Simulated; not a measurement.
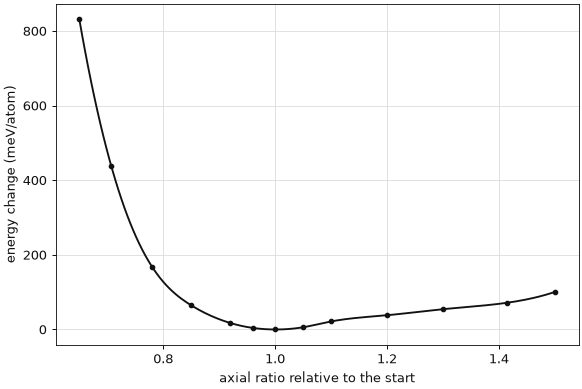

Plotted: energy change against relative axial ratio for AlFe, space group Pm-3m (No. 221).

Structure:
```xyz
2
Lattice="2.9100 0.0000 0.0000 0.0000 2.9100 0.0000 0.0000 0.0000 2.9100" Properties=species:S:1:pos:R:3 pbc="T T T"
Al    0.0000    0.0000    0.0000
Fe    1.4550    1.4550    1.4550
```

Method: deformation of a crystal at fixed volume, lengths along the axis scaled against those across it, fractional coordinates fixed, by plane-wave density functional theory with PAW datasets, free energies less that of the undisturbed cell, pressure positive in compression; scalar-relativistic. Level: PBEsol, collinear spin.

wave cutoff 420 eV; k mesh 18×18×18; occupations Gaussian; smearing width 0.15 eV; k shift (0, 0, 0) (mesh steps); start as given; path tetragonal; axis direction (0, 0, 1) (Cartesian unit vector).

From this curve and the settings, what does the calculation give for the pressure and total moment at the same points?

The pressure goes from 19.9 GPa at relative axial ratio 0.650 to −0.4 GPa at 1.500, not monotonically, with a low of −11.0 GPa at 1.000, and changes sign near 0.79. The total moment goes from 1.810 μB/cell at relative axial ratio 0.650 to 1.769 μB/cell at 1.500, not monotonically, with a low of 0.731 μB/cell at 1.000.

```csv
axial ratio relative to the start,pressure (GPa),total moment (μB/cell)
0.650,19.9,1.810
0.707,9.3,1.730
0.780,0.5,1.576
0.850,-5.0,1.325
0.920,-10.2,0.773
0.960,-10.8,0.740
1.000,-11.0,0.731
1.050,-10.8,0.743
1.100,-9.9,0.805
1.200,-5.9,1.299
1.300,-3.5,1.512
1.414,-1.7,1.672
1.500,-0.4,1.769
```

Limits of the calculation: reference crystal is not relaxed; state may not be the lowest.

Cost: 13 of the runs behind this (PBEsol single point; inputs of 2 atoms) needed 15 to 54 s of wall time each (median 39 s), on one thread of Arm Neoverse V1. Launch command: `dft run input.yaml --threads 1 --pin off --max-ram 2560MiB --backend cpu --events-out ev --progress --plain --runs-dir out`. The hosts were shared, so the times are rough. The program was a development build.
